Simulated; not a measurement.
# CH9BGeSi: single points with varied inputs

Aim: run CH9BGeSi under a spread of inputs, and see what each costs and gives.

Method: the settings change from run to run; program: unnamed code, Gaussian basis.

**1. The molecule**

The structure was relaxed beforehand with PBE0-D4 in a triple-zeta def2 set.

SMILES `[BH2][GeH2][SiH2]C`, 13 atoms, charge 0, spin multiplicity 1.

Atoms are counted from 1 here; the program's logs count them from 0.

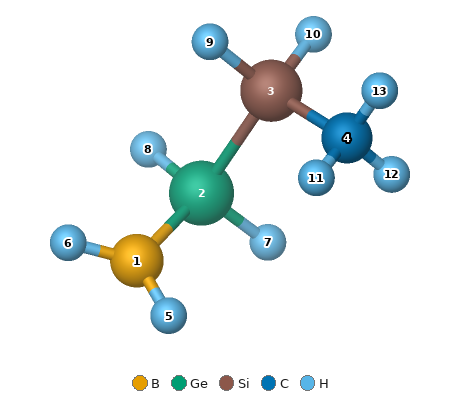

The geometry (colours as in the key); atoms are numbered from 1 in the order of the file.

Geometry (Å):

```mol
CH9BGeSi
  3D, bonds by distance, orders not assigned

 13 12  0  0  0  0  0  0  0  0999 V2000
   -1.5068    1.8438   -0.1890 B   0  0
    0.4388    1.4082   -0.6089 Ge  0  0
    0.9568   -0.5674    0.6483 Si  0  0
   -0.0737   -2.0252    0.0747 C   0  0
   -2.3925    1.3095   -0.7883 H   0  0
   -1.7900    2.5645    0.7208 H   0  0
    0.6884    1.0652   -2.0915 H   0  0
    1.4349    2.5071   -0.1946 H   0  0
    0.7138   -0.2999    2.0936 H   0  0
    2.4081   -0.8607    0.4828 H   0  0
   -1.1387   -1.8327    0.2218 H   0  0
    0.0912   -2.2201   -0.9872 H   0  0
    0.1901   -2.9270    0.6321 H   0  0
  1  2  8  0
  2  3  8  0
  3  4  8  0
  1  5  8  0
  1  6  8  0
  2  7  8  0
  2  8  8  0
  3  9  8  0
  3 10  8  0
  4 11  8  0
  4 12  8  0
  4 13  8  0
M  END
```

**2. LC-wPBE/def2-mTZVPP**

Input file in.yaml:

```yaml
crystal:
  periodic: [false, false, false]
  atoms:
    - {symbol: B, position_ang: [-1.506775, 1.843756, -0.189044]}
    - {symbol: Ge, position_ang: [0.438807, 1.408170, -0.608869]}
    - {symbol: Si, position_ang: [0.956847, -0.567404, 0.648253]}
    - {symbol: C, position_ang: [-0.073748, -2.025214, 0.074730]}
    - {symbol: H, position_ang: [-2.392512, 1.309543, -0.788258]}
    - {symbol: H, position_ang: [-1.790033, 2.564505, 0.720772]}
    - {symbol: H, position_ang: [0.688381, 1.065160, -2.091460]}
    - {symbol: H, position_ang: [1.434930, 2.507132, -0.194574]}
    - {symbol: H, position_ang: [0.713755, -0.299887, 2.093624]}
    - {symbol: H, position_ang: [2.408134, -0.860724, 0.482806]}
    - {symbol: H, position_ang: [-1.138692, -1.832666, 0.221797]}
    - {symbol: H, position_ang: [0.091175, -2.220093, -0.987197]}
    - {symbol: H, position_ang: [0.190134, -2.926977, 0.632119]}
basis:
  gaussian: {orbitals: def2-mTZVPP}
hamiltonian: {xc: {name: LC-wPBE}}
output: {forces: true}
```

Started as:

```sh
dft run in.yaml --threads 4 --pin off --events-out ev --progress --plain --max-ram 10444MiB
```

What it wrote:

```text
Functional definition: LC-wPBE
  name "LC-wPBE"
  cite "Vydrov & Scuseria, J. Chem. Phys. 125, 234109 (2006) doi:10.1063/1.2409292"
  cite "Heyd & Scuseria, J. Chem. Phys. 120, 7274 (2004) doi:10.1063/1.1668634"
  cite "Ernzerhof & Perdew, J. Chem. Phys. 109, 3313 (1998) doi:10.1063/1.476928"
  cite "Perdew, Burke & Ernzerhof, Phys. Rev. Lett. 77, 3865 (1996) doi:10.1103/PhysRevLett.77.3865"
  parent pbe
  parameter omega = 0.4/bohr
  exchange = pbe_x_sr(omega) + exact_x_lr(omega)
  correlation = pbe_c
1467 factors; their error is unknown
540 factors; integrals over basis functions are off by at most 1.6e-5 eV
mean field evaluation 1: about -66242.4867 eV, gradient 3.4e1 eV
mean field evaluation 2: about -66243.7137 eV, gradient 2.6e1 eV
mean field evaluation 4: about -66244.7854 eV, gradient 1.9e0 eV
mean field evaluation 8: about -66244.7930 eV, gradient 7.8e-2 eV
mean field evaluation 16: about -66244.7595 eV, gradient 1.5e-4 eV
mean field -66244.75954194 eV, -2434.4500108554 hartree, gradient 3.8e-5 eV, S^2 0.000000; 0 other end points of the search recorded, 0 dependent functions left out
the calculation of the forces begins
reference -66244.75954195 eV, -2434.4500108558 hartree; 33, 33 occupied and 113, 113 virtual orbitals, 1467 factors
Total energy: -66244.75954195 eV, -2434.4500108558 hartree
Atom 0 at    -1.506775     1.843756    -0.189044 Å, force     0.064529    -0.007252    -0.009721 eV/Å
Atom 1 at     0.438807     1.408170    -0.608869 Å, force     0.196059    -0.135669    -0.009489 eV/Å
Atom 2 at     0.956847    -0.567404     0.648253 Å, force     0.017409     0.190488    -0.063474 eV/Å
Atom 3 at    -0.073748    -2.025214     0.074730 Å, force     0.044600     0.026585     0.020468 eV/Å
Atom 4 at    -2.392512     1.309543    -0.788258 Å, force     0.032406     0.043056     0.032326 eV/Å
Atom 5 at    -1.790033     2.564505     0.720772 Å, force    -0.003742    -0.026120    -0.055302 eV/Å
Atom 6 at     0.688381     1.065160    -2.091460 Å, force    -0.065295     0.090150     0.227193 eV/Å
Atom 7 at     1.434930     2.507132    -0.194574 Å, force    -0.180929    -0.146764    -0.073064 eV/Å
Atom 8 at     0.713755    -0.299887     2.093624 Å, force     0.012661    -0.029367    -0.082807 eV/Å
Atom 9 at     2.408134    -0.860724     0.482806 Å, force    -0.098202     0.007426     0.015998 eV/Å
Atom 10 at    -1.138692    -1.832666     0.221797 Å, force     0.019863    -0.023732    -0.008691 eV/Å
Atom 11 at     0.091175    -2.220093    -0.987197 Å, force    -0.014630    -0.007507     0.031666 eV/Å
Atom 12 at     0.190134    -2.926977     0.632119 Å, force    -0.024728     0.018706    -0.025102 eV/Å
Dipole moment:    -0.109753    -0.139855    -0.011279 e Å
```

It took 1.7 s on 4 threads of Intel Xeon 6975P-C, shared host; peak memory 0.29 GiB.

Largest force 0.253 eV/Å, dipole 0.86 D.

**3. wB97M-V/ANO-RCC-VTZP**

Set apart from the defaults: unrestricted orbitals, relativity set to none, the search for lower states set to full.

Changes to in.yaml since step 2:

```diff
@@ -17,4 +17,6 @@
 basis:
-  gaussian: {orbitals: def2-mTZVPP}
-hamiltonian: {xc: {name: LC-wPBE}}
+  gaussian: {orbitals: ANO-RCC-VTZP}
+magnetization: {spin_polarized: true, initial_magnetization: 0}
+hamiltonian: {xc: {name: wB97M-V}, pseudopotentials: {relativity: none}}
+scf: {lower_state_search: full}
 output: {forces: true}
```

Launched as before.

What it wrote:

```text
Functional definition: wB97M-V
  name "wB97M-V"
  cite "Mardirossian & Head-Gordon, J. Chem. Phys. 144, 214110 (2016) doi:10.1063/1.4952647"
  cite "Becke, J. Chem. Phys. 107, 8554 (1997) doi:10.1063/1.475007"
  cite "Vydrov & Van Voorhis, J. Chem. Phys. 133, 244103 (2010) doi:10.1063/1.3521275"
  # Of w^i u^j: cxij and so on, Table III.
  parameter omega = 0.3/bohr
  parameter cx = 0.15
  parameter cx01 = 1.007
  parameter cx10 = 0.259
  parameter css00 = 0.443
  parameter css04 = -1.437
  parameter css10 = -4.535
  parameter css20 = -3.390
  parameter css43 = 4.278
  parameter cos00 = 1.000
  parameter cos10 = 1.358
  parameter cos20 = 2.924
  parameter cos21 = -8.812
  parameter cos60 = -1.390
  parameter cos61 = 9.142
  parameter b = 6.0
  parameter c = 0.01
  gx(w, u) = 1 - cx + cx01*u + cx10*w
  gss(w, u) = css00 + css04*u^4 + css10*w + css20*w^2 + css43*w^4*u^3
  gos(w, u) = cos00 + cos10*w + (cos20 + cos21*u)*w^2 + (cos60 + cos61*u)*w^6
  exchange = spin_sum(e_x_unif_sr(omega)*gx(b97_w, b97_u_x)) + cx*exact_x_sr(omega) + exact_x_lr(omega)
  correlation = spin_sum(e_c_pw_mod_same_spin*gss(b97_w, b97_u_same))
      + integral(e_c_pw_mod_opposite_spin*gos(b97_w_opposite, b97_u_opposite)) + vv10(b, c)
1830 factors; their error is unknown
519 factors; integrals over basis functions are off by at most 1.5e-5 eV
mean field evaluation 1: about -65885.3701 eV, gradient 2.8e1 eV
mean field evaluation 2: about -65886.7863 eV, gradient 2.2e1 eV
mean field evaluation 4: about -65888.7205 eV, gradient 1.6e0 eV
mean field evaluation 8: about -65888.7378 eV, gradient 5.7e-2 eV
mean field evaluation 16: about -65888.8875 eV, gradient 2.9e-4 eV
mean field -65888.88746498 eV, -2421.3719532459 hartree, gradient 5.4e-5 eV, S^2 0.000000; 0 other end points of the search recorded, 0 dependent functions left out
the calculation of the forces begins
reference -65888.88755682 eV, -2421.3719566209 hartree; 33, 33 occupied and 230, 230 virtual orbitals, 1830 factors
WARN: the results are in doubt because the basis set is contracted for relativity, which is off
Total energy: -65888.88755682 eV, -2421.3719566209 hartree
Atom 0 at    -1.506775     1.843756    -0.189044 Å, force     0.042330    -0.019655    -0.005772 eV/Å
Atom 1 at     0.438807     1.408170    -0.608869 Å, force     0.088096     0.054412    -0.081090 eV/Å
Atom 2 at     0.956847    -0.567404     0.648253 Å, force     0.093061     0.145093     0.046872 eV/Å
Atom 3 at    -0.073748    -2.025214     0.074730 Å, force    -0.036972    -0.070029    -0.027675 eV/Å
Atom 4 at    -2.392512     1.309543    -0.788258 Å, force     0.156381     0.066882     0.063378 eV/Å
Atom 5 at    -1.790033     2.564505     0.720772 Å, force     0.076860    -0.101902    -0.132299 eV/Å
Atom 6 at     0.688381     1.065160    -2.091460 Å, force    -0.091648     0.082284     0.304726 eV/Å
Atom 7 at     1.434930     2.507132    -0.194574 Å, force    -0.244067    -0.220285    -0.086297 eV/Å
Atom 8 at     0.713755    -0.299887     2.093624 Å, force     0.020605    -0.037623    -0.127234 eV/Å
Atom 9 at     2.408134    -0.860724     0.482806 Å, force    -0.141267     0.015351     0.019175 eV/Å
Atom 10 at    -1.138692    -1.832666     0.221797 Å, force     0.080345    -0.014103    -0.008539 eV/Å
Atom 11 at     0.091175    -2.220093    -0.987197 Å, force    -0.013647     0.024857     0.085016 eV/Å
Atom 12 at     0.190134    -2.926977     0.632119 Å, force    -0.030078     0.074718    -0.050261 eV/Å
Dipole moment:    -0.110438    -0.151361    -0.023444 e Å
In doubt: the basis set is contracted for relativity, which is off
```

Wall time 29 s (4 threads of Intel Xeon 6975P-C, shared host); peak memory 2 GiB.

Largest force 0.340 eV/Å, dipole 0.91 D, ⟨S²⟩ 0.000. The log holds a warning on this run.

**4. BLYP/pcseg-2**

This run has charge +1, multiplicity 2, density fitting with cc-pVTZ-jkfit, D3(BJ) with three-body dispersion.

Changes to in.yaml since step 3:

```diff
@@ -17,6 +17,5 @@
 basis:
-  gaussian: {orbitals: ANO-RCC-VTZP}
-magnetization: {spin_polarized: true, initial_magnetization: 0}
-hamiltonian: {xc: {name: wB97M-V}, pseudopotentials: {relativity: none}}
-scf: {lower_state_search: full}
-output: {forces: true}
+  gaussian: {orbitals: pcseg-2, fitting: {mean_field: cc-pVTZ-jkfit}}
+total_charge: 1
+magnetization: {spin_polarized: true, initial_magnetization: 1}
+hamiltonian: {xc: {name: BLYP}, dispersion: d3bjatm}
```

Launched as before.

What it wrote:

```text
Functional definition: BLYP
  name "BLYP"
  cite "Becke, Phys. Rev. A 38, 3098 (1988) doi:10.1103/PhysRevA.38.3098"
  cite "Lee, Yang & Parr, Phys. Rev. B 37, 785 (1988) doi:10.1103/PhysRevB.37.785"
  parameter beta = 0.0042
  parameter a = 0.04918
  parameter b = 0.132
  parameter c = 0.2533
  parameter d = 0.349
  exchange = b88_x(beta = beta)
  correlation = lyp_c(a = a, b = b, c = c, d = d)
756 factors; integrals over basis functions are off by at most 8.2e-1 eV
mean field evaluation 1: about -66231.6556 eV, gradient 6.0e1 eV
mean field evaluation 2: about -66192.4640 eV, gradient 8.5e1 eV
mean field evaluation 4: about -66245.5978 eV, gradient 1.9e1 eV
mean field evaluation 8: about -66248.5262 eV, gradient 3.3e-1 eV
mean field evaluation 16: about -66248.5254 eV, gradient 4.8e-4 eV
mean field evaluation 32: about -66248.0968 eV, gradient 1.5e0 eV
mean field -66248.52538912 eV, -2434.5884031870 hartree, gradient 1.8e-5 eV, S^2 0.753879; 4 other end points of the search recorded, 0 dependent functions left out
reference -66248.52586924 eV, -2434.5884208310 hartree; 33, 32 occupied and 230, 231 virtual orbitals, 756 factors
Total energy: -66249.13057494 eV, -2434.6106433555 hartree
```

Run time: 4.8 s. Hardware: 4 threads of Intel Xeon 6975P-C, shared host; peak memory 0.57 GiB.

⟨S²⟩ 0.754.

**5. r2SCAN50/6-31G***

Set apart from the defaults: charge +1, multiplicity 2, atoms shaken by 0.15 Å, density fitting with cc-pVTZ-jkfit, a point charge of 2.00 e beside it, D4 dispersion, relativity set to scalar, high accuracy.

Input file in.yaml:

```yaml
crystal:
  periodic: [false, false, false]
  atoms:
    - {symbol: B, position_ang: [-1.663623, 1.834161, -0.089917]}
    - {symbol: Ge, position_ang: [0.584159, 1.434151, -0.526730]}
    - {symbol: Si, position_ang: [0.935443, -0.392983, 0.666574]}
    - {symbol: C, position_ang: [0.022865, -2.162521, 0.026327]}
    - {symbol: H, position_ang: [-2.318663, 1.104858, -1.007817]}
    - {symbol: H, position_ang: [-1.694012, 2.638182, 0.598372]}
    - {symbol: H, position_ang: [0.645727, 1.224648, -1.798931]}
    - {symbol: H, position_ang: [1.536787, 2.522497, -0.175022]}
    - {symbol: H, position_ang: [0.710748, -0.023511, 2.074580]}
    - {symbol: H, position_ang: [2.208800, -0.795028, 0.666814]}
    - {symbol: H, position_ang: [-1.048250, -1.729452, 0.122791]}
    - {symbol: H, position_ang: [0.123007, -2.346991, -1.248657]}
    - {symbol: H, position_ang: [-0.019508, -2.942874, 0.546234]}
basis:
  gaussian: {orbitals: "6-31G*", fitting: {mean_field: cc-pVTZ-jkfit}, point_charges: [{charge: 2.00, position_ang: [6.050, 0.655, -0.899]}]}
total_charge: 1
magnetization: {spin_polarized: true, initial_magnetization: 1}
hamiltonian: {xc: {name: r2SCAN50}, dispersion: d4, pseudopotentials: {relativity: scalar}}
accuracy: high
```

The command is unchanged.

What it wrote:

```text
Functional definition: r2SCAN50
  name "r2SCAN50"
  cite "Bursch, Neugebauer, Ehlert & Grimme, J. Chem. Phys. 156, 134105 (2022) doi:10.1063/5.0086040"
  cite "Furness, Kaplan, Ning, Perdew & Sun, J. Phys. Chem. Lett. 11, 8208 (2020) doi:10.1021/acs.jpclett.0c02405"
  cite "Furness, Kaplan, Ning, Perdew & Sun, J. Phys. Chem. Lett. 11, 9248 (2020) doi:10.1021/acs.jpclett.0c03077"
  parent r2scan
  parameter a = 0.5
  parameter k0 = 0.174
  parameter k1 = 0.065
  parameter a1 = 4.9479
  exchange = (1 - a)*r2scan_x(k0 = k0, k1 = k1, a1 = a1) + a*exact_x
  correlation = r2scan_c
756 factors; integrals over basis functions are off by at most 1.8e-1 eV
mean field evaluation 1: about -66709.6669 eV, gradient 2.9e1 eV
mean field evaluation 2: about -66703.2846 eV, gradient 3.7e1 eV
mean field evaluation 4: about -66714.4896 eV, gradient 4.0e0 eV
mean field evaluation 8: about -66714.6249 eV, gradient 3.8e-1 eV
mean field evaluation 16: about -66714.6299 eV, gradient 1.8e-3 eV
mean field evaluation 32: about -66714.6299 eV, gradient 1.1e-7 eV
mean field -66714.62986792 eV, -2451.7174268457 hartree, gradient 4.5e-8 eV, S^2 0.759077; 0 other end points of the search recorded, 0 dependent functions left out
reference -66714.62986943 eV, -2451.7174269013 hartree; 33, 32 occupied and 69, 70 virtual orbitals, 756 factors
Total energy: -66714.70972449 eV, -2451.7203615205 hartree
Relativity: scalar
```

It took 7 s on 4 threads of Intel Xeon 6975P-C, shared host; peak memory 0.6 GiB.

⟨S²⟩ 0.759.

**6. RPBE/STO-3G**

Options: atoms shaken by 0.03 Å, density fitting with cc-pVTZ-jkfit, D3(BJ) dispersion.

Input file in.yaml:

```yaml
crystal:
  periodic: [false, false, false]
  atoms:
    - {symbol: B, position_ang: [-1.455001, 1.848546, -0.166740]}
    - {symbol: Ge, position_ang: [0.394040, 1.393480, -0.592094]}
    - {symbol: Si, position_ang: [0.936012, -0.612204, 0.601941]}
    - {symbol: C, position_ang: [-0.035292, -2.022908, 0.023359]}
    - {symbol: H, position_ang: [-2.394025, 1.293170, -0.785836]}
    - {symbol: H, position_ang: [-1.775568, 2.593534, 0.703686]}
    - {symbol: H, position_ang: [0.677407, 1.086383, -2.069207]}
    - {symbol: H, position_ang: [1.408500, 2.502903, -0.161546]}
    - {symbol: H, position_ang: [0.777833, -0.245605, 2.081722]}
    - {symbol: H, position_ang: [2.367949, -0.858054, 0.454963]}
    - {symbol: H, position_ang: [-1.162325, -1.826873, 0.176170]}
    - {symbol: H, position_ang: [0.117639, -2.208204, -1.013377]}
    - {symbol: H, position_ang: [0.176222, -2.913839, 0.651867]}
basis:
  gaussian: {orbitals: STO-3G, fitting: {mean_field: cc-pVTZ-jkfit}}
hamiltonian: {xc: {name: RPBE}, dispersion: d3bj}
output: {forces: true}
```

The command is unchanged.

What it wrote:

```text
Functional definition: RPBE
  name "RPBE"
  cite "Hammer, Hansen & Nørskov, Phys. Rev. B 59, 7413 (1999) doi:10.1103/PhysRevB.59.7413"
  cite "Perdew, Burke & Ernzerhof, Phys. Rev. Lett. 77, 3865 (1996) doi:10.1103/PhysRevLett.77.3865"
  parameter kappa = 0.804
  parameter beta = 0.06672455060314922
  exchange = rpbe_x(kappa = kappa, mu = beta*pi^2/3)
  correlation = pbe_c(beta = beta)
756 factors; integrals over basis functions are off by at most 1.8e-2 eV
mean field evaluation 1: about -65319.9505 eV, gradient 2.9e2 eV
mean field evaluation 2: about -65271.7746 eV, gradient 1.1e2 eV
mean field evaluation 4: about -65147.7365 eV, gradient 1.3e2 eV
mean field evaluation 8: about -65488.5714 eV, gradient 2.9e0 eV
mean field -65488.63420994 eV, -2406.6629174248 hartree, gradient 6.1e-5 eV, S^2 0.000000; 0 other end points of the search recorded, 0 dependent functions left out
the calculation of the forces begins
reference -65488.63423557 eV, -2406.6629183666 hartree; 33, 33 occupied and 13, 13 virtual orbitals, 756 factors
Total energy: -65490.30986664 eV, -2406.7244966725 hartree
Atom 0 at    -1.455001     1.848546    -0.166740 Å, force     0.488628    -1.192177    -1.333831 eV/Å
Atom 1 at     0.394040     1.393480    -0.592094 Å, force    -0.049410     0.525332    -0.106390 eV/Å
Atom 2 at     0.936012    -0.612204     0.601941 Å, force     1.047769     3.638700     1.325649 eV/Å
Atom 3 at    -0.035292    -2.022908     0.023359 Å, force    -3.178728    -0.713240     2.010170 eV/Å
Atom 4 at    -2.394025     1.293170    -0.785836 Å, force     1.311289     0.787543     0.901167 eV/Å
Atom 5 at    -1.775568     2.593534     0.703686 Å, force     0.162195    -0.134568    -0.152122 eV/Å
Atom 6 at     0.677407     1.086383    -2.069207 Å, force    -0.341943     0.422588     1.974905 eV/Å
Atom 7 at     1.408500     2.502903    -0.161546 Å, force    -1.367360    -1.722574    -0.629631 eV/Å
Atom 8 at     0.777833    -0.245605     2.081722 Å, force    -0.117780    -0.666251    -1.440363 eV/Å
Atom 9 at     2.367949    -0.858054     0.454963 Å, force    -0.032700    -0.124503    -0.149618 eV/Å
Atom 10 at    -1.162325    -1.826873     0.176170 Å, force     1.601284    -0.193008    -0.353602 eV/Å
Atom 11 at     0.117639    -2.208204    -1.013377 Å, force     0.330806    -0.593410    -1.539664 eV/Å
Atom 12 at     0.176222    -2.913839     0.651867 Å, force     0.145951    -0.034433    -0.506670 eV/Å
Dipole moment:     0.166796    -0.257694    -0.004068 e Å
```

It took 0.45 s on 4 threads of Intel Xeon 6975P-C, shared host.

Largest force 4.012 eV/Å, dipole 1.47 D.

**7. r2SCAN/6-31G***

Options: multiplicity 3, a grid of angular degree 11, finite nuclei, rVV10 dispersion.

Input file in.yaml:

```yaml
crystal:
  periodic: [false, false, false]
  atoms:
    - {symbol: B, position_ang: [-1.506775, 1.843756, -0.189044]}
    - {symbol: Ge, position_ang: [0.438807, 1.408170, -0.608869]}
    - {symbol: Si, position_ang: [0.956847, -0.567404, 0.648253]}
    - {symbol: C, position_ang: [-0.073748, -2.025214, 0.074730]}
    - {symbol: H, position_ang: [-2.392512, 1.309543, -0.788258]}
    - {symbol: H, position_ang: [-1.790033, 2.564505, 0.720772]}
    - {symbol: H, position_ang: [0.688381, 1.065160, -2.091460]}
    - {symbol: H, position_ang: [1.434930, 2.507132, -0.194574]}
    - {symbol: H, position_ang: [0.713755, -0.299887, 2.093624]}
    - {symbol: H, position_ang: [2.408134, -0.860724, 0.482806]}
    - {symbol: H, position_ang: [-1.138692, -1.832666, 0.221797]}
    - {symbol: H, position_ang: [0.091175, -2.220093, -0.987197]}
    - {symbol: H, position_ang: [0.190134, -2.926977, 0.632119]}
basis:
  gaussian: {orbitals: "6-31G*", final_grid: {core_spheres: 5, valence_spheres: 4, degree: 11}, nuclear_model: gaussian}
magnetization: {spin_polarized: true, initial_magnetization: 2}
hamiltonian: {xc: {name: r2SCAN}, dispersion: rvv10}
```

Launched as before.

What it wrote:

```text
Functional definition: r2SCAN+rVV10
  name "r2SCAN+rVV10"
  cite "Furness, Kaplan, Ning, Perdew & Sun, J. Phys. Chem. Lett. 11, 8208 (2020) doi:10.1021/acs.jpclett.0c02405"
  cite "Furness, Kaplan, Ning, Perdew & Sun, J. Phys. Chem. Lett. 11, 9248 (2020) doi:10.1021/acs.jpclett.0c03077"
  cite "Vydrov & Van Voorhis, J. Chem. Phys. 133, 244103 (2010) doi:10.1063/1.3521275"
  cite "Sabatini, Gorni & de Gironcoli, Phys. Rev. B 87, 041108(R) (2013) doi:10.1103/PhysRevB.87.041108"
  cite "Ning et al., Phys. Rev. B 106, 075422 (2022) doi:10.1103/PhysRevB.106.075422"
  parent "r2scan"
  parameter k0 = 0.174
  parameter k1 = 0.065
  parameter a1 = 4.9479
  exchange = r2scan_x(k0 = k0, k1 = k1, a1 = a1)
  correlation = r2scan_c + rvv10(11.95, 0.0093)
1281 factors; their error is unknown
mean field evaluation 1: about -66231.7493 eV, gradient 3.5e1 eV
mean field evaluation 2: about -66215.4179 eV, gradient 5.4e1 eV
mean field evaluation 4: about -66238.2007 eV, gradient 5.6e0 eV
mean field evaluation 8: about -66238.4329 eV, gradient 1.2e-1 eV
mean field evaluation 16: about -66238.3954 eV, gradient 1.4e-3 eV
mean field evaluation 32: about -66238.2753 eV, gradient 1.8e0 eV
mean field -66238.39536048 eV, -2434.2161315007 hartree, gradient 5.0e-5 eV, S^2 2.011952; 2 other end points of the search recorded, 0 dependent functions left out
reference -66238.39537417 eV, -2434.2161320038 hartree; 34, 32 occupied and 68, 70 virtual orbitals, 1281 factors
Total energy: -66238.39537417 eV, -2434.2161320038 hartree
```

It took 3.2 s on 4 threads of Intel Xeon 6975P-C, shared host.

⟨S²⟩ 2.012.

[end of part 1 of 2]
